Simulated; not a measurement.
# Electronic density of states of 1T-CdCl₂ bilayer

1T-CdCl₂ bilayer, a = 3.778 Å in the plane. Computed with PBEsol (a plane-wave cutoff of 420 eV and 12 × 12 × 1 k-points). The curves are smoothed (Gaussian, σ = 0.1 eV). Zero is the top of the valence band. Much of the empty weight without a curve is what the projection leaves unassigned; the run counts them as Cd 5p, though other empty shells have a part in them.

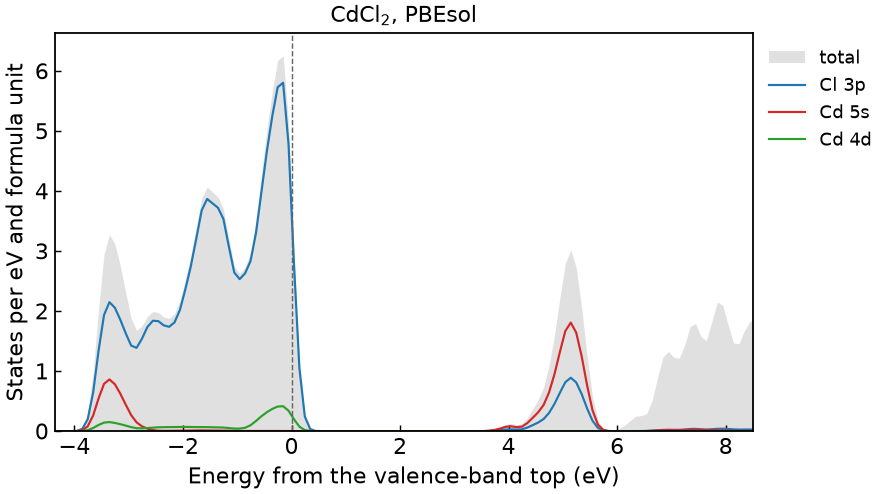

**How wide is the gap?** About 3.8 eV.

**What are the lowest empty states made of?** A mix of Cd 5s (60 %) and Cl 3p (29 %), counted over 1.5 eV from the edge.

**Which shell makes up most of the top of the valence band?** Nearly all Cl 3p (94 %), counted over the uppermost 1 eV.

PBEsol as a rule gives too small a gap.

The run (SCF, states at listed k-points, fields at the nuclei and DOS, PBEsol, CdCl2, 6 atoms, k-mesh 12×12×1, cutoff 420 eV) took 7.5 s on 4 threads of Intel Xeon Platinum 8488C (Sapphire Rapids), shared host.
